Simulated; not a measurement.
# Ti (Im-3m) as a conductor: channels at the Fermi level, part 2 of 2

Is Ti (Im-3m) a good ballistic conductor along one low-index direction?

unnamed code; plane-wave DFT, PBE, norm-conserving files; ballistic transport by layer matching (Landauer), zero bias.

So far, open channels per spin nearest the Fermi level: step 3 (current along the normal of (100)) 2.29.

This is not the structure that Ti takes at ambient pressure and room temperature (hexagonal, No. 194); it is a model or a phase of other conditions.

**5. Current along the normal of (111)**

System of this step: Ti. The structure is cubic, space group Im-3m (No. 229). Conventional cell: a = 3.282 Å, b = 3.282 Å, c = 3.282 Å, α = 90.00°, β = 90.00°, γ = 90.00°. Ti has 8 Ti at 2.84 Å nearest. built on the (1 1 1) plane.

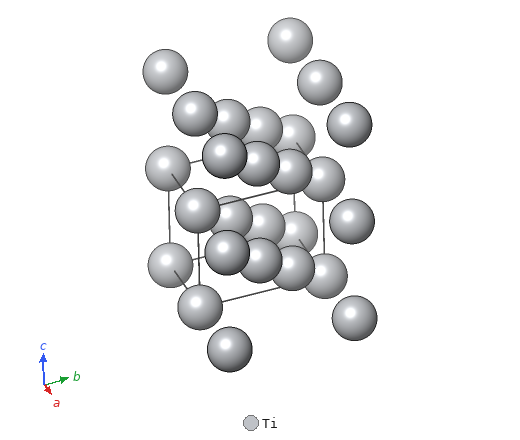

The cell of this step (titanium light grey). 2×1×2 cells are drawn. Some periodic images of atoms are drawn too.

Input file input.yaml:

```yaml
crystal:
  lattice:
    - [4.6414489117, 0.0, 0.0]
    - [-2.3207244559, 4.0196126679, 0.0]
    - [0.0, 0.0, 2.8422953752]
  atoms:
    - { symbol: Ti, position: [0.0, 0.0, 0.0] }
    - { symbol: Ti, position: [0.3333333333, 0.6666666667, 0.3333333333] }
    - { symbol: Ti, position: [0.6666666667, 0.3333333333, 0.6666666667] }
hamiltonian:
  xc: pbe
  pseudopotentials: { kind: nc }
scf:
  occupations: { method: fermi_dirac, width: 0.05 }
kpoints:
  mp_grid: { grid: [10, 10, 14] }
output:
  transmission:
    leads: [[0, 0]]
    kmesh: [20, 20]
    e_range: [-0.27, 0.27]
    de: 0.036
```

On the command line:

```
$ dft run input.yaml --threads 2 --pin off --max-ram 4096MiB --backend cpu --events-out ev --progress --plain --runs-dir out
```

Numbers of over 12 decimals in the logs are rounded to 6 here.

Log:

```text
Engine: dft, aarch64-unknown-linux-gnu
Pseudopotentials: kind: nc
Pseudopotential: Ti, nc, valence charge 12, recommended cutoff 1155 eV (normal), Ti.nc.paw
Functional definition: PBE
  parameter kappa = 0.804
  parameter beta = 0.066725
  exchange = pbe_x(kappa = kappa, mu = beta*pi^2/3)
  correlation = pbe_c(beta = beta)
Crystal: 3 atoms, lattice volume = 53.028 Å³
Basis set: ecut = 1155 eV, 4713 PW (Γ)
Bands: 22, of which v1, the nominal top of the filled ones, is band 18 counted from 1 (17 counted from 0)
Symmetry: 36 space group operations
Space group: Im-3m (ITA 229), of the structure as read, at distance tolerance 3.8e-5 Å
k-points: 160 of 1400
Non-local potential: Ti, projectors of the file, l = 0: 2, l = 1: 2, l = 2: 2
Initial density: superposition of atomic densities (chi_scale 0.1, normalization cell)
Initial wavefunctions: pseudopotential atomic-orbital guess
Functional: x = pbe(κ = 0.804, μ = 0.219515), c = pbe(β = 0.066725)
SCF iter   1: F=—  HF=-4855.158715 eV  |F-HF|=—  |Δ(HF+E_count)|=         —  Δρ=5.33e-2  dr2=1.63e0  ethr=3.10e-3  ⟨swp⟩=5.9  Hψ=16136  notcnv=0
preconditioner: auto → none  [metal: Δε(μ)=0.001 eV  Ē_g=2.543 eV  σ=0.050 eV  W_gap=0.01  n_scr=8 (ndim 8)  ℏωp=17.7 eV  f_vac=0.000  D(μ)=7.15/eV (n_scr^D=112)  sad-step TF]
SCF iter   2: F=—  HF=-4854.711232 eV  |F-HF|=—  |Δ(HF+E_count)|=   4.47e-1  Δρ=1.70e-2  dr2=1.83e-1  ethr=3.10e-3  ⟨swp⟩=3.8  Hψ=8002  notcnv=0
SCF iter   3: F=—  HF=-4854.670129 eV  |F-HF|=—  |Δ(HF+E_count)|=   4.11e-2  Δρ=4.84e-3  dr2=4.83e-3  ethr=5.10e-4  ⟨swp⟩=4.1  Hψ=7646  notcnv=0
SCF iter   4: F=—  HF=-4854.669960 eV  |F-HF|=—  |Δ(HF+E_count)|=   1.69e-4  Δρ=5.55e-4  dr2=9.15e-5  ethr=1.34e-5  ⟨swp⟩=2.8  Hψ=6259  notcnv=0
SCF iter   5: F=—  HF=-4854.669943 eV  |F-HF|=—  |Δ(HF+E_count)|=   1.67e-5  Δρ=1.01e-4  dr2=2.70e-6  ethr=2.54e-7  ⟨swp⟩=3.0  Hψ=8169  notcnv=0
SCF iter   6: F=-4854.669942 eV  HF=-4854.669942 eV  |F-HF|=4.34e-8  |Δ(HF+E_count)|=   8.63e-7  Δρ=1.59e-5  dr2=6.00e-8  ethr=2.78e-10  ⟨swp⟩=8.4  Hψ=15604  notcnv=0
SCF 1 converged in 6 iterations: F = -4854.669942 eV  dr2 = 6.00e-8
transmission: 30 of 264 steps passed
```

Elapsed: 9.3 min, on 2 threads of Arm Neoverse N1, shared host; peak memory 1.3 GiB.

The run was cut off at the time limit after its SCF cycle had converged; no result of it is taken.

**6. Sums over the Fermi surface**

This step: plane-wave DFT, PBE, norm-conserving files; ballistic transport by layer matching (Landauer), zero bias; Drude sums at 300 K from the states by energy.

This step gave:

- neutral level: -4.45e-4 eV from the run's Fermi level
- DOS at the Fermi level: 2.290 states/eV a cell
- DOS at the Fermi level per atom: 2.290 states/eV an atom
- plasma energies: 5.785, 5.785, 5.785 eV
- r.m.s. Fermi speed: 314433 m/s
- resistivity × relaxation time, principal values: 1.46e-21, 1.46e-21, 1.46e-21 Ω m s
- resistivity × relaxation time: 1.46e-21 Ω m s

Conductivity over relaxation time, 300 K, Cartesian axes of the cell (S/(m s)):

```
684047000000000032768                     0                     0
                    0 684047000000000032768                     0
                    0                     0 684047000000000032768
```

The density of states, thermal kernel of 300 K by energy, zero at the neutral level; read off at these points:

```csv
energy (eV),"density of states, thermal kernel of 300 K (states/eV a cell)"
-1.40,1.10
-1.20,0.840
-1.00,0.732
-0.80,0.615
-0.60,2.34
-0.40,2.54
-0.35,2.67
-0.20,2.53
0.00,2.29
0.20,2.62
0.40,1.92
0.60,1.48
0.80,1.20
1.00,0.525
1.20,0.379
1.40,0.460
```

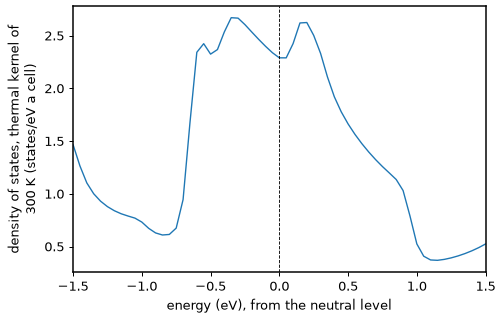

Density of states, thermal kernel of 300 K against energy.

The squared plasma energy, xx = yy = zz by chemical potential, zero at the neutral level:

```csv
chemical potential (eV),"squared plasma energy, xx = yy = zz (eV²)"
-1.4,21.9
-1.2,18.0
-1.0,13.9
-0.8,12.2
-0.6,17.2
-0.4,26.1
-0.2,32.6
0.0,33.5
0.2,41.3
0.4,40.9
0.6,35.0
0.8,26.7
1.0,18.0
1.2,17.3
1.4,19.6
```

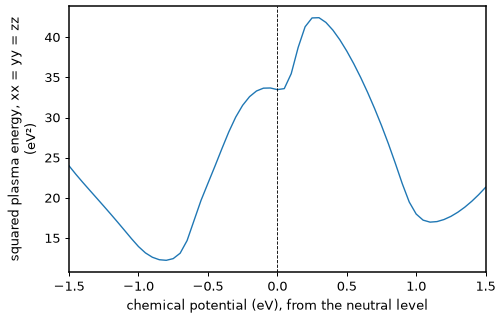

Squared plasma energy, xx = yy = zz, plotted against chemical potential.

The last column is rho x lambda for a spherical Fermi surface alone. Sharvin, by row:

```csv
run,G per area (S/m²),0.75 / (G per area) (Ω m²)
hkl100,1.63e15,4.59e-16
```

**7. Summary of results**

```
Sharvin conductance along the normal of (100) : 1.6e15 S/m²
DOS at the Fermi level per atom               : 2.29 states/eV an atom
r.m.s. Fermi speed                            : 3.1e5 m/s
resistivity × relaxation time                 : 1.5e-21 Ω m s
```

What this shows: Ti (Im-3m) conducts ballistically at 1.6×10¹⁵ S/m² along the one direction obtained, above copper's free-electron value, G0 k_F²/4π = 1.14×10¹⁵ S/m² for k_F = 1.36 Å⁻¹. This is a form of Ti that a database lists, not the one stable at room conditions. One direction alone gave a result, so an average ρλ isn't obtained. The principal plasma energies differ by 0 %, so the anisotropy is slight. Not obtained: the (110), (111) direction, whose run ended before the conductance. A ballistic conductance counts channels; it says nothing of how often electrons scatter.

[Logs are printed without paths, hosts, clocks, repeated set-up lines and the standing remarks that a program may print on its own settings, such as how far it seeks lower states.]

[Hosts, paths, dates, database ids (printed as entryN), source tags and the programs' standing remarks are cut or masked in the printed files.]
